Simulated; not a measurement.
# SrFeO3: which magnetic order is lowest, part 2 of 2

Aim: find out whether SrFeO3 carries moments, and which collinear order costs least.

Plane-wave spin-polarised DFT; first run at PBEsol with U = 4.5 eV on Fe d; each input names its own settings.

So far, largest site moment (μB): step 2 (start 1: ferro +) 3.41; step 3 (order 2, typed as antiferro q=(1/2,1/2,1/2) +−) 3.30.

### Step 4. Run 3 (antiferro q=(0,1/2,1/2) +−) (continued)

Level of this step: PBEsol with U = 4.5 eV on Fe d; plane-wave spin-polarised DFT, collinear, default PAW files, self-consistent single point.

Site moment by atom:

| atom | site moment (μB) |
| --- | --- |
| Sr1 | 0.00 |
| Sr2 | 0.00 |
| Fe3 | 3.32 |
| Fe4 | -3.32 |
| O5 | 0.04 |
| O6 | -0.04 |
| O7 | 0.00 |
| O8 | 0.00 |
| O9 | 0.00 |
| O10 | 0.00 |

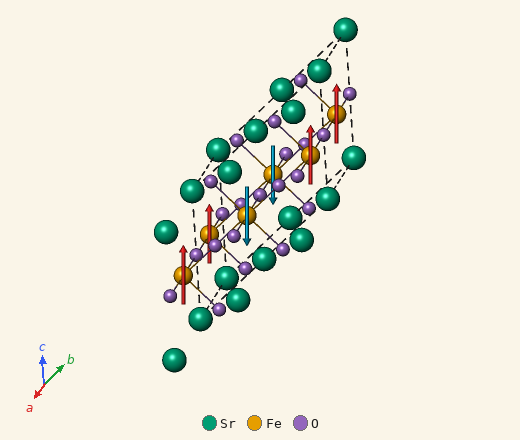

Site moment as arrows, the longest 3.32 μB. Up and down stand for the sign. Arrows give size and sign along the axis of quantisation, drawn up and down the page. The two directions have two colours. 2×1×1 cells are drawn. Some periodic images of atoms are drawn too.

The run ends antiferromagnetic, with moments up to 3.32 μB, 36.8 meV an atom above the first run in free energy.

### Step 5. Run 4 (antiferro q=(0,0,1/2) +−)

A self-consistent run from these starting moments shows which magnetic state they lead to.

To compare like with like, the orbital state of the lowest run so far is carried over.

The cell is doubled to 10 atoms to hold this order.

This run holds the same structure in another cell (b 7.658 → 3.829 Å, c 5.415 → 7.658 Å, α 45.0 → 90.0°).

Input file input.yaml:

```yaml
crystal:
  lattice:
    - [3.8288137933, 0.0, 0.0]
    - [0.0, 3.8288137933, 0.0]
    - [0.0, 0.0, 7.6576275866]
  atoms:
    - { symbol: Sr, position: [0.0, 0.0, 0.0] }
    - { symbol: Sr, position: [0.0, 0.0, 0.5] }
    - { symbol: Fe, position: [0.5, 0.5, 0.25], spin: 4.0 }
    - { symbol: Fe, position: [0.5, 0.5, 0.75], spin: -4.0 }
    - { symbol: O, position: [0.0, 0.5, 0.25] }
    - { symbol: O, position: [0.0, 0.5, 0.75] }
    - { symbol: O, position: [0.5, 0.0, 0.25] }
    - { symbol: O, position: [0.5, 0.0, 0.75] }
    - { symbol: O, position: [0.5, 0.5, 0.0] }
    - { symbol: O, position: [0.5, 0.5, 0.5] }
magnetization:
  spin_polarized: true
kpoints:
  mp_grid: { grid: [8, 8, 4] }
hamiltonian:
  xc: pbesol
  hubbard:
    occupation_matrices:
      a1_more:
        matrix:
          - [0.8749, 0.0, 0.0, 0.0, 0.0]
          - [0.0, 0.9972, 0.0, 0.0, 0.0]
          - [0.0, 0.0, 0.9972, 0.0, 0.0]
          - [0.0, 0.0, 0.0, 0.8749, 0.0]
          - [0.0, 0.0, 0.0, 0.0, 0.9972]
      a1_less:
        matrix:
          - [0.2989, 0.0, 0.0, 0.0, 0.0]
          - [0.0, 0.1797, 0.0, 0.0, 0.0]
          - [0.0, 0.0, 0.1797, 0.0, 0.0]
          - [0.0, 0.0, 0.0, 0.2989, 0.0]
          - [0.0, 0.0, 0.0, 0.0, 0.1797]
    sites:
      - { site: 2, l: d, u_eff: 4.5, starting_ns: [{ spin: up, occupation_matrix: a1_more }, { spin: down, occupation_matrix: a1_less }] }
      - { site: 3, l: d, u_eff: 4.5, starting_ns: [{ spin: up, occupation_matrix: a1_less }, { spin: down, occupation_matrix: a1_more }] }
scf:
  occupations: { method: fermi_dirac, width: 0.02 }
  lower_state_search: "off"
checkpoint:
  write: ground.run
  compress: false
  write_wavefunctions: false
  write_every: 100000
```

The run is started by

```bash
> dft run input.yaml --threads 4 --pin off --max-ram 15360MiB --backend cpu --events-out ev --progress --plain --runs-dir out
```

Numbers of over 12 decimals in the logs are rounded to 6 here.

The program printed:

```text
[...]
Crystal: 10 atoms, lattice volume = 112.259 Å³
Basis set: ecut = 420 eV, 2153 PW (Γ)
Bands: 58, of which v1, the nominal top of the filled ones, is band 44 counted from 1 (43 counted from 0)
Symmetry: 16 space group operations
[...]
k-points: 45 of 256
[...]
Starting moments: Σ|m| = 8 μB on 2 of 10 sites
[...]
Free energy (F): -19246.796619 eV
[...]
Internal energy: -19246.793554 eV  (E = F + TS)
E sigma→0 (E₀):  -19246.795086 eV
Entropy (-TS):   -0.003065 eV (-0.306 meV/atom)
Fermi energy:    10.583310 eV
[...]
--- Specified on-site occupations, and those of the state reported ---
  electrons in the specified blocks: 11.7566 specified, 11.7978 found
[...]
Occupation matrices written to <dir>
[key lines of the parts left out:]
SCF converged after 16 iterations
Magnetization: 0.0000 μB (44.0000 up, 44.0000 down)
```

Elapsed: 7.2 s, on 4 threads of Arm Neoverse V2, shared host; peak memory 0.79 GiB.

The run ends antiferromagnetic, with moments up to 3.36 μB, 17.4 meV an atom above the first run in free energy.

### Step 6. The states side by side

Lowest of the starts tried; no proof of the ground state. Ranking, by row:

| typed order | final state | order kept | energy over the lowest (meV an atom) | energy (meV a magnetic atom) | largest moment (μB) | net moment (μB a cell) | atoms |
| --- | --- | --- | --- | --- | --- | --- | --- |
| ferro + | ferromagnetic | yes | 0 | 0 | 3.409 | 4 | 5 |
| antiferro q=(0,0,1/2) +- | antiferromagnetic | yes | 17.45 | 87.22 | 3.356 | 0 | 10 |
| antiferro q=(0,1/2,1/2) +- | antiferromagnetic | yes | 36.78 | 183.9 | 3.321 | 0 | 10 |
| antiferro q=(1/2,1/2,1/2) +- | antiferromagnetic | yes | 70.07 | 350.3 | 3.296 | 0 | 10 |

### Step 7. Do the couplings give these energies?

Couplings from a run on the lowest state (constrained moments), the nearest shells, then any above a tenth of the largest J:

| pair | distance (Å) | mean J (meV) | range within the shell (meV) |
| --- | --- | --- | --- |
| Fe–Fe | 3.83 | 20.7 | 0 |
| Fe–Fe | 5.41 | -1.70 | 0 |
| Fe–Fe | 6.63 | 0.0859 | 0 |
| Fe–Fe | 7.66 | 2.85 | 0 |
| Fe–Fe | 8.56 | -0.195 | 0 |
| Fe–Fe | 9.38 | 0.0138 | 0 |

With E = −Σ J e·e over ordered pairs, summed pair by pair out to 10.83 Å, the orders cost (meV a magnetic atom):

| typed order | self-consistent | from the couplings |
| --- | --- | --- |
| ferro + | 0.0 | 0.0 |
| antiferro q=(0,0,1/2) +- | 87.2 | 54.3 |
| antiferro q=(0,1/2,1/2) +- | 183.9 | 132.8 |
| antiferro q=(1/2,1/2,1/2) +- | 350.3 | 240.8 |

### Step 8. Outcome

```
lowest state found                : ferromagnetic (typed ferro +)
largest site moment in that state : 3.41 μB
net moment a cell in that state   : 4 μB
next state                        : antiferromagnetic, 87.2 meV a magnetic atom higher
```

**Reading.** Of the runs that finished, the ferromagnetic state from the start «ferro +» lies lowest, with moments up to 3.41 μB, 87 meV a magnetic atom below the next, an antiferromagnetic state. The moments on Fe change by no more than 4 % between the orders, so they keep their size. The couplings rank the orders as the self-consistent runs do; the largest miss is 110 meV, on an order at 350 meV.

Caveats: Only free energies at a smearing of 0.02 eV are compared; with states at the Fermi level the differences shift at zero width. Only 4 distinct collinear end states were compared; further patterns, canted and longer-period orders are not in the ranking. Computed site moments are spin alone, inside a sphere; measured ones hold the orbital part as well. The cell is a computed entry of a database, at its computed volume; whether it is the phase that this substance takes at low temperature was not checked, so the results belong to this structure alone.

Computed beside measured:

| quantity | measured | PBEsol with U = 4.5 eV on Fe d |
| --- | --- | --- |
| moment (Fe) (μB) | 2.96 | 3.41 (+15.2 %) |

Measured values from arxiv:1207.0921 (2012).

Verdict: The moment is off by +15.2 %. No cell relaxation is part of this session.

[Logs and program files are shortened in this print: banners, set-up blocks, solver, clock and traceback lines can be left out without a mark of their own.]

[Logs are printed without paths, hosts, clocks, repeated set-up lines and the standing remarks that a program may print on its own settings, such as how far it seeks lower states.]

[Hosts, paths, dates, database ids (printed as entryN), source tags and the programs' standing remarks are cut or masked in the printed files.]

[Where a cell is said to come from a database of computed structures, the database is the Materials Project.]
